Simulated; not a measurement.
# CH3NO: a spread of methods and bases

How do the results and run time of CH3NO respond when the settings are drawn wide?

The runs use an electronic-structure code, Gaussian basis; the settings change from run to run.

**1. The geometry**

The geometry comes from an earlier relaxation with PBE0-D4 in a triple-zeta def2 set; it is a stationary point.

SMILES `NC=O`, 6 atoms, charge 0, spin multiplicity 1.

Atoms are counted from 1 here; the program's logs count them from 0.

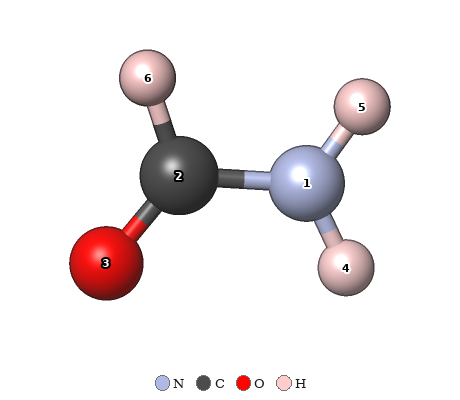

The geometry (nitrogen light blue, carbon dark grey, oxygen red, hydrogen pink); atoms are numbered from 1 in the order of the file.

**2. HF/cc-pVDZ**

This run has unrestricted orbitals, density fitting with cc-pVTZ-jkfit, finite nuclei, the search for lower states set to full.

Contents of in.yaml:

```yaml
crystal:
  periodic: [false, false, false]
  atoms:
    - {symbol: N, position_ang: [0.142541, -0.601747, -0.340752]}
    - {symbol: C, position_ang: [-0.127118, 0.550939, 0.310051]}
    - {symbol: O, position_ang: [-1.220506, 0.892088, 0.687507]}
    - {symbol: H, position_ang: [-0.607358, -1.242670, -0.538893]}
    - {symbol: H, position_ang: [1.075508, -0.830046, -0.630613]}
    - {symbol: H, position_ang: [0.779133, 1.167336, 0.466599]}
basis:
  gaussian: {orbitals: cc-pVDZ, fitting: {mean_field: cc-pVTZ-jkfit}, nuclear_model: gaussian}
magnetization: {spin_polarized: true, initial_magnetization: 0}
hamiltonian: {xc: {name: HF}}
scf: {lower_state_search: full}
```

Launch:

```sh
$ dft run in.yaml --threads 4 --pin off --events-out ev --progress --plain --max-ram 10444MiB
```

The log of the run:

```text
Functional definition: HF
  name "HF"
  cite "Fock, Z. Phys. 61, 126 (1930) doi:10.1007/BF01340294"
  parent pbe
  exchange = exact_x
  correlation = 0
327 factors; integrals over basis functions are off by at most 1.1e-1 eV
mean field evaluation 1: about -4594.4488 eV, gradient 2.6e1 eV
mean field evaluation 2: about -4596.2616 eV, gradient 1.7e1 eV
mean field evaluation 4: about -4597.3120 eV, gradient 1.1e0 eV
mean field -4597.32038614 eV, -168.9484080149 hartree, gradient 8.7e-6 eV, S^2 0.000000; 0 other end points of the search recorded, 0 dependent functions left out
reference -4597.32038614 eV, -168.9484080149 hartree; 12, 12 occupied and 45, 45 virtual orbitals, 327 factors
Total energy: -4597.32038614 eV, -168.9484080149 hartree
```

Run time: 0.1 s. Hardware: 4 threads of AMD EPYC 9R45, shared host.

⟨S²⟩ 0.000.

**3. PBE0-DH/def2-TZVP**

Edit in.yaml of step 2 so:

```diff
@@ -10,5 +10,3 @@
 basis:
-  gaussian: {orbitals: cc-pVDZ, fitting: {mean_field: cc-pVTZ-jkfit}, nuclear_model: gaussian}
-magnetization: {spin_polarized: true, initial_magnetization: 0}
-hamiltonian: {xc: {name: HF}}
-scf: {lower_state_search: full}
+  gaussian: {orbitals: def2-TZVP}
+hamiltonian: {xc: {name: PBE0-DH}}
```

Same command.

The log of the run, cut to the lines that bear on the results:

```text
Functional definition: PBE0-DH
  name "PBE0-DH"
  cite "Brémond & Adamo, J. Chem. Phys. 135, 024106 (2011) doi:10.1063/1.3604569"
  cite "Perdew, Burke & Ernzerhof, Phys. Rev. Lett. 77, 3865 (1996) doi:10.1103/PhysRevLett.77.3865"
[...]
756 factors; integrals over basis functions are off by at most 1.2e-3 eV
[...]
mean field -4617.30838402 eV, -169.6829533889 hartree, gradient 4.6e-6 eV, S^2 0.000000; 0 other end points of the search recorded, 0 dependent functions left out
3 core orbitals not correlated: weight in the atoms' cores, before any rotation towards them, 1.000 or more for the frozen orbitals, at most 0.000 for the correlated occupied ones
reference -4617.30839821 eV, -169.6829539101 hartree; 9, 9 occupied and 99, 99 virtual orbitals, 756 factors
second order -19.78224035 eV of doubles, -0.00000000 eV of singles
Total energy: -4619.78117825 eV, -169.7738269006 hartree
```

Wall time 0.35 s (4 threads of AMD EPYC 9R45, shared host).

**4. wB97X-V/ANO-RCC-VTZP**

Options: charge -1, multiplicity 2, restricted open-shell orbitals.

Edit in.yaml of step 3 so:

```diff
@@ -10,3 +10,5 @@
 basis:
-  gaussian: {orbitals: def2-TZVP}
-hamiltonian: {xc: {name: PBE0-DH}}
+  gaussian: {orbitals: ANO-RCC-VTZP}
+total_charge: -1
+magnetization: {spin_polarized: false, initial_magnetization: 1}
+hamiltonian: {xc: {name: wB97X-V}}
```

The command is unchanged.

The log of the run, cut to the lines that bear on the results:

```text
Functional definition: wB97X-V
  name "wB97X-V"
  cite "Mardirossian & Head-Gordon, Phys. Chem. Chem. Phys. 16, 9904 (2014) doi:10.1039/C3CP54374A"
  cite "Becke, J. Chem. Phys. 107, 8554 (1997) doi:10.1063/1.475007"
  cite "Vydrov & Van Voorhis, J. Chem. Phys. 133, 244103 (2010) doi:10.1063/1.3521275"
[...]
      + integral(e_c_pw_opposite_spin*poly(b97_u_opposite, cos0, cos1)) + vv10(b, c)
833 factors; their error is unknown
220 factors; integrals over basis functions are off by at most 3.2e-5 eV
[...]
mean field -4625.47295964 eV, -169.9829960085 hartree, gradient 1.3e-5 eV, S^2 0.750000; 4 other end points of the search recorded, 0 dependent functions left out
reference -4625.47296128 eV, -169.9829960689 hartree; 13, 12 occupied and 119, 120 virtual orbitals, 833 factors
Total energy: -4625.47296128 eV, -169.9829960689 hartree
Relativity: scalar
```

It took 3 s on 4 threads of AMD EPYC 9R45, shared host; peak memory 0.39 GiB.

**5. LC-wPBE/aug-cc-pVDZ**

Options: a grid of angular degree 11, a point charge of -1.00 e beside it, relativity set to none, the search for lower states set to full.

Edit in.yaml of step 4 so:

```diff
@@ -10,5 +10,4 @@
 basis:
-  gaussian: {orbitals: ANO-RCC-VTZP}
-total_charge: -1
-magnetization: {spin_polarized: false, initial_magnetization: 1}
-hamiltonian: {xc: {name: wB97X-V}}
+  gaussian: {orbitals: aug-cc-pVDZ, final_grid: {core_spheres: 5, valence_spheres: 4, degree: 11}, point_charges: [{charge: -1.00, position_ang: [5.782, 0.362, -0.666]}]}
+hamiltonian: {xc: {name: LC-wPBE}, pseudopotentials: {relativity: none}}
+scf: {lower_state_search: full}
```

Launched as before.

The log of the run, cut to the lines that bear on the results:

```text
Functional definition: LC-wPBE
  name "LC-wPBE"
  cite "Vydrov & Scuseria, J. Chem. Phys. 125, 234109 (2006) doi:10.1063/1.2409292"
  cite "Heyd & Scuseria, J. Chem. Phys. 120, 7274 (2004) doi:10.1063/1.1668634"
  cite "Ernzerhof & Perdew, J. Chem. Phys. 109, 3313 (1998) doi:10.1063/1.476928"
  cite "Perdew, Burke & Ernzerhof, Phys. Rev. Lett. 77, 3865 (1996) doi:10.1103/PhysRevLett.77.3865"
  parent pbe
[...]
825 factors; their error is unknown
457 factors; integrals over basis functions are off by at most 1.0e-5 eV
[...]
mean field -4621.22583886 eV, -169.8269171986 hartree, gradient 4.0e-5 eV, S^2 0.000000; 0 other end points of the search recorded, 0 dependent functions left out
reference -4621.22583886 eV, -169.8269171988 hartree; 12, 12 occupied and 84, 84 virtual orbitals, 825 factors
Total energy: -4621.22583886 eV, -169.8269171988 hartree
```

It took 0.25 s on 4 threads of AMD EPYC 9R45, shared host.

**6. BHLYP/cc-pVDZ**

This run has unrestricted orbitals, D3(BJ) dispersion.

Edit in.yaml of step 5 so:

```diff
@@ -10,4 +10,5 @@
 basis:
-  gaussian: {orbitals: aug-cc-pVDZ, final_grid: {core_spheres: 5, valence_spheres: 4, degree: 11}, point_charges: [{charge: -1.00, position_ang: [5.782, 0.362, -0.666]}]}
-hamiltonian: {xc: {name: LC-wPBE}, pseudopotentials: {relativity: none}}
-scf: {lower_state_search: full}
+  gaussian: {orbitals: cc-pVDZ}
+magnetization: {spin_polarized: true, initial_magnetization: 0}
+hamiltonian: {xc: {name: BHLYP}, dispersion: d3bj}
+output: {forces: true}
```

Same command.

The log of the run, cut to the lines that bear on the results:

```text
Functional definition: BHLYP
  name "BHLYP"
  cite "Becke, J. Chem. Phys. 98, 1372 (1993) doi:10.1063/1.464304"
  cite "Becke, Phys. Rev. A 38, 3098 (1988) doi:10.1103/PhysRevA.38.3098"
  cite "Lee, Yang & Parr, Phys. Rev. B 37, 785 (1988) doi:10.1103/PhysRevB.37.785"
[...]
522 factors; integrals over basis functions are off by at most 1.2e-3 eV
[...]
mean field -4620.67467031 eV, -169.8066621280 hartree, gradient 9.2e-6 eV, S^2 0.000000; 0 other end points of the search recorded, 0 dependent functions left out
[...]
reference -4620.67477838 eV, -169.8066660996 hartree; 12, 12 occupied and 45, 45 virtual orbitals, 522 factors
Total energy: -4620.76192371 eV, -169.8098686315 hartree
Atom 0 at     0.142541    -0.601747    -0.340752 Å, force     0.047600     0.003719    -0.006802 eV/Å
Atom 1 at    -0.127118     0.550939     0.310051 Å, force    -0.425886     0.108211     0.134275 eV/Å
Atom 2 at    -1.220506     0.892088     0.687507 Å, force     0.430450    -0.148209    -0.155855 eV/Å
Atom 3 at    -0.607358    -1.242670    -0.538893 Å, force     0.034236     0.051427     0.020542 eV/Å
Atom 4 at     1.075508    -0.830046    -0.630613 Å, force    -0.074899     0.007726     0.017788 eV/Å
Atom 5 at     0.779133     1.167336     0.466599 Å, force    -0.011501    -0.022873    -0.009948 eV/Å
Dipole moment:     0.598438    -0.438941    -0.338538 e Å
```

Run time: 0.3 s. Hardware: 4 threads of AMD EPYC 9R45, shared host.

Largest force 0.481 eV/Å, dipole 3.92 D, ⟨S²⟩ 0.000.

**7. CCSD(T)/6-31++G****

Options: charge +1, multiplicity 2, restricted open-shell orbitals, density fitting with def2-universal-jkfit, finite nuclei.

Edit in.yaml of step 6 so:

```diff
@@ -10,5 +10,6 @@
 basis:
-  gaussian: {orbitals: cc-pVDZ}
-magnetization: {spin_polarized: true, initial_magnetization: 0}
-hamiltonian: {xc: {name: BHLYP}, dispersion: d3bj}
-output: {forces: true}
+  gaussian: {orbitals: "6-31++G**", fitting: {mean_field: def2-universal-jkfit}, nuclear_model: gaussian}
+total_charge: 1
+magnetization: {spin_polarized: false, initial_magnetization: 1}
+hamiltonian: {xc: {name: HF}}
+correlation: {method: ccsd_t}
```

The command is unchanged.

The log of the run, cut to the lines that bear on the results:

```text
Functional definition: HF
  name "HF"
  cite "Fock, Z. Phys. 61, 126 (1930) doi:10.1007/BF01340294"
  parent pbe
[...]
283 factors; integrals over basis functions are off by at most 2.1e-1 eV
[...]
mean field -4588.27895061 eV, -168.6161413878 hartree, gradient 3.0e-6 eV, S^2 0.750000; 7 other end points of the search recorded, 0 dependent functions left out
determinant -4588.27895061 eV, -168.6161413878 hartree, with singles and doubles -4600.91770458 eV, -169.0806070293 hartree
determinant -4587.28922971 eV, -168.5797698156 hartree, with singles and doubles -4600.55140395 eV, -169.0671457295 hartree
determinant -4587.21033436 eV, -168.5768704649 hartree, with singles and doubles -4600.49345117 eV, -169.0650160039 hartree
determinant -4588.27895061 eV, -168.6161413878 hartree, with singles and doubles -4600.92402865 eV, -169.0808394347 hartree
determinant -4587.28922971 eV, -168.5797698156 hartree, with singles and doubles -4600.55857159 eV, -169.0674091352 hartree
determinant -4587.21033436 eV, -168.5768704649 hartree, with singles and doubles -4600.53063867 eV, -169.0663826196 hartree
[...]
3 core orbitals not correlated: weight in the atoms' cores, before any rotation towards them, 1.000 or more for the frozen orbitals, at most 0.000 for the correlated occupied ones
reference -4588.27895061 eV, -168.6161413878 hartree; 9, 8 occupied and 63, 64 virtual orbitals, 283 factors
second order -11.69608103 eV of doubles, -0.09078705 eV of singles
cycle   1  -12.64507532 eV  change    2.7e-6 eV  update   4.3e-6
perturbative correction -0.40013469 eV, -0.0147046786 hartree
Total energy: -4601.32416062 eV, -169.0955440133 hartree
```

It took 3.6 s on 4 threads of AMD EPYC 9R45, shared host; peak memory 0.33 GiB.

T1 0.028.

**8. r2SCAN50/STO-3G**

This run has atoms shaken by 0.15 Å, density fitting with cc-pVTZ-jkfit, D3(BJ) with three-body dispersion, high accuracy.

Contents of in.yaml:

```yaml
crystal:
  periodic: [false, false, false]
  atoms:
    - {symbol: N, position_ang: [0.164048, -0.602672, -0.351994]}
    - {symbol: C, position_ang: [-0.129040, 0.579584, 0.300169]}
    - {symbol: O, position_ang: [-1.516460, 0.889336, 0.651991]}
    - {symbol: H, position_ang: [-0.299953, -1.186694, -0.483916]}
    - {symbol: H, position_ang: [0.911601, -0.840700, -0.551438]}
    - {symbol: H, position_ang: [0.876169, 1.126963, 0.284132]}
basis:
  gaussian: {orbitals: STO-3G, fitting: {mean_field: cc-pVTZ-jkfit}}
hamiltonian: {xc: {name: r2SCAN50}, dispersion: d3bjatm}
accuracy: high
```

Same command.

The log of the run, cut to the lines that bear on the results:

```text
Functional definition: r2SCAN50
  name "r2SCAN50"
  cite "Bursch, Neugebauer, Ehlert & Grimme, J. Chem. Phys. 156, 134105 (2022) doi:10.1063/5.0086040"
  cite "Furness, Kaplan, Ning, Perdew & Sun, J. Phys. Chem. Lett. 11, 8208 (2020) doi:10.1021/acs.jpclett.0c02405"
  cite "Furness, Kaplan, Ning, Perdew & Sun, J. Phys. Chem. Lett. 11, 9248 (2020) doi:10.1021/acs.jpclett.0c03077"
  parent r2scan
[...]
327 factors; integrals over basis functions are off by at most 8.2e-4 eV
[...]
mean field -4550.61606096 eV, -167.2320557218 hartree, gradient 9.2e-8 eV, S^2 0.000000; 0 other end points of the search recorded, 0 dependent functions left out
reference -4550.61606114 eV, -167.2320557284 hartree; 12, 12 occupied and 6, 6 virtual orbitals, 327 factors
Total energy: -4550.63713931 eV, -167.2328303370 hartree
```

Run time: 0.6 s. Hardware: 4 threads of AMD EPYC 9R45, shared host.

**9. B3LYP/def2-SVPD**

Options: charge -1, multiplicity 2, a grid of angular degree 11, D3(BJ) with three-body dispersion.

Contents of in.yaml:

```yaml
crystal:
  periodic: [false, false, false]
  atoms:
    - {symbol: N, position_ang: [0.142541, -0.601747, -0.340752]}
    - {symbol: C, position_ang: [-0.127118, 0.550939, 0.310051]}
    - {symbol: O, position_ang: [-1.220506, 0.892088, 0.687507]}
    - {symbol: H, position_ang: [-0.607358, -1.242670, -0.538893]}
    - {symbol: H, position_ang: [1.075508, -0.830046, -0.630613]}
    - {symbol: H, position_ang: [0.779133, 1.167336, 0.466599]}
basis:
  gaussian: {orbitals: def2-SVPD, final_grid: {core_spheres: 5, valence_spheres: 4, degree: 11}}
total_charge: -1
magnetization: {spin_polarized: true, initial_magnetization: 1}
hamiltonian: {xc: {name: B3LYP}, dispersion: d3bjatm}
```

Same command.

The log of the run, cut to the lines that bear on the results:

```text
Functional definition: B3LYP
  name "B3LYP"
  cite "Stephens, Devlin, Chabalowski & Frisch, J. Phys. Chem. 98, 11623 (1994) doi:10.1021/j100096a001"
  cite "Becke, Phys. Rev. A 38, 3098 (1988) doi:10.1103/PhysRevA.38.3098"
  cite "Lee, Yang & Parr, Phys. Rev. B 37, 785 (1988) doi:10.1103/PhysRevB.37.785"
  cite "Vosko, Wilk & Nusair, Can. J. Phys. 58, 1200 (1980) doi:10.1139/p80-159"
[...]
721 factors; their error is unknown
[...]
a density is far from that of the atoms, so the factors are made again for it
897 factors; integrals over basis functions are off by at most 7.8e-4 eV
mean field -4618.48134326 eV, -169.7260588455 hartree, gradient 1.2e-5 eV, S^2 0.750317; 0 other end points of the search recorded, 0 dependent functions left out
reference -4618.48150978 eV, -169.7260649650 hartree; 13, 12 occupied and 74, 75 virtual orbitals, 897 factors
Total energy: -4618.59867587 eV, -169.7303707394 hartree
```

Wall time 1.9 s (4 threads of AMD EPYC 9R45, shared host).

⟨S²⟩ 0.750.

**10. r2SCAN/def2-mTZVP**

Edit in.yaml of step 9 so:

```diff
@@ -10,5 +10,4 @@
 basis:
-  gaussian: {orbitals: def2-SVPD, final_grid: {core_spheres: 5, valence_spheres: 4, degree: 11}}
-total_charge: -1
-magnetization: {spin_polarized: true, initial_magnetization: 1}
-hamiltonian: {xc: {name: B3LYP}, dispersion: d3bjatm}
+  gaussian: {orbitals: def2-mTZVP}
+hamiltonian: {xc: {name: r2SCAN}}
+output: {forces: true}
```

Launched as before.

The log of the run, cut to the lines that bear on the results:

```text
Functional definition: r2SCAN
  name "r2SCAN"
  cite "Furness, Kaplan, Ning, Perdew & Sun, J. Phys. Chem. Lett. 11, 8208 (2020) doi:10.1021/acs.jpclett.0c02405"
  cite "Furness, Kaplan, Ning, Perdew & Sun, J. Phys. Chem. Lett. 11, 9248 (2020) doi:10.1021/acs.jpclett.0c03077"
  parent r2scan
[...]
606 factors; their error is unknown
[...]
mean field -4622.14416624 eV, -169.8606651073 hartree, gradient 2.9e-5 eV, S^2 0.000000; 0 other end points of the search recorded, 0 dependent functions left out
[...]
reference -4622.14417390 eV, -169.8606653890 hartree; 12, 12 occupied and 59, 59 virtual orbitals, 606 factors
Total energy: -4622.14417390 eV, -169.8606653890 hartree
Atom 0 at     0.142541    -0.601747    -0.340752 Å, force     0.039087    -0.044657    -0.030253 eV/Å
Atom 1 at    -0.127118     0.550939     0.310051 Å, force     0.552048     0.026956    -0.086589 eV/Å
Atom 2 at    -1.220506     0.892088     0.687507 Å, force    -0.754877     0.215903     0.250417 eV/Å
Atom 3 at    -0.607358    -1.242670    -0.538893 Å, force    -0.136606    -0.139399    -0.048007 eV/Å
Atom 4 at     1.075508    -0.830046    -0.630613 Å, force     0.194558    -0.089689    -0.082327 eV/Å
Atom 5 at     0.779133     1.167336     0.466599 Å, force     0.105791     0.030887    -0.003241 eV/Å
Dipole moment:     0.596322    -0.460306    -0.349324 e Å
```

Run time: 0.35 s. Hardware: 4 threads of AMD EPYC 9R45, shared host.

Largest force 0.824 eV/Å, dipole 3.99 D.

**11. All runs side by side**

```tsv
level	charge	multiplicity	geometry	functions	energy (eV)	time
HF/cc-pVDZ	0	1	relaxed	57	-4597.320	0.1 s
PBE0-DH/def2-TZVP	0	1	relaxed	111	-4619.781	0.35 s
wB97X-V/ANO-RCC-VTZP	-1	2	relaxed	132	-4625.473	3 s
LC-wPBE/aug-cc-pVDZ	0	1	relaxed, point charge	96	-4621.226	0.25 s
BHLYP/cc-pVDZ	0	1	relaxed	57	-4620.762	0.3 s
CCSD(T)/6-31++G**	1	2	relaxed	75	-4601.324	3.6 s
r2SCAN50/STO-3G	0	1	shaken	18	-4550.637	0.6 s
B3LYP/def2-SVPD	-1	2	relaxed	87	-4618.599	1.9 s
r2SCAN/def2-mTZVP	0	1	relaxed	71	-4622.144	0.35 s
```

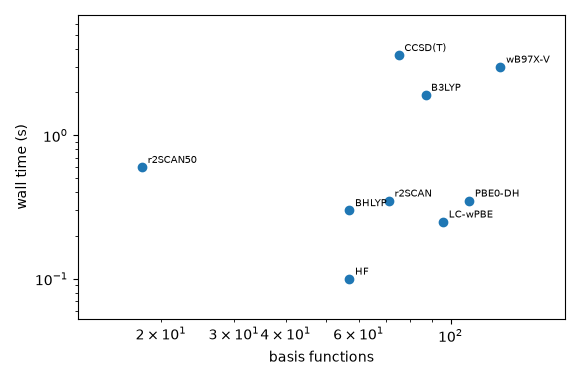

Wall time against the number of basis functions (shared host).

**12. Summary of results**

| quantity | value |
| --- | --- |
| runs | 9 |
| quickest | HF/cc-pVDZ, 0.1 s |
| slowest | CCSD(T)/6-31++G**, 3.6 s |
| spread of total energies, same state and geometry | 24.8 eV |
| dipole, same state and geometry | 3.92 to 3.99 D |

CCSD(T)/6-31++G** took 36 times as long as HF/cc-pVDZ. The jobs differ in tasks and options as well as level. Total energies at one charge and spin differ by 25 eV between levels, so only differences within one level mean anything. At the PBE0-D4/def2-TZVP geometry and in the same state, runs without warnings or point charges leave forces up to 0.82 eV/Å (r2SCAN/def2-mTZVP).
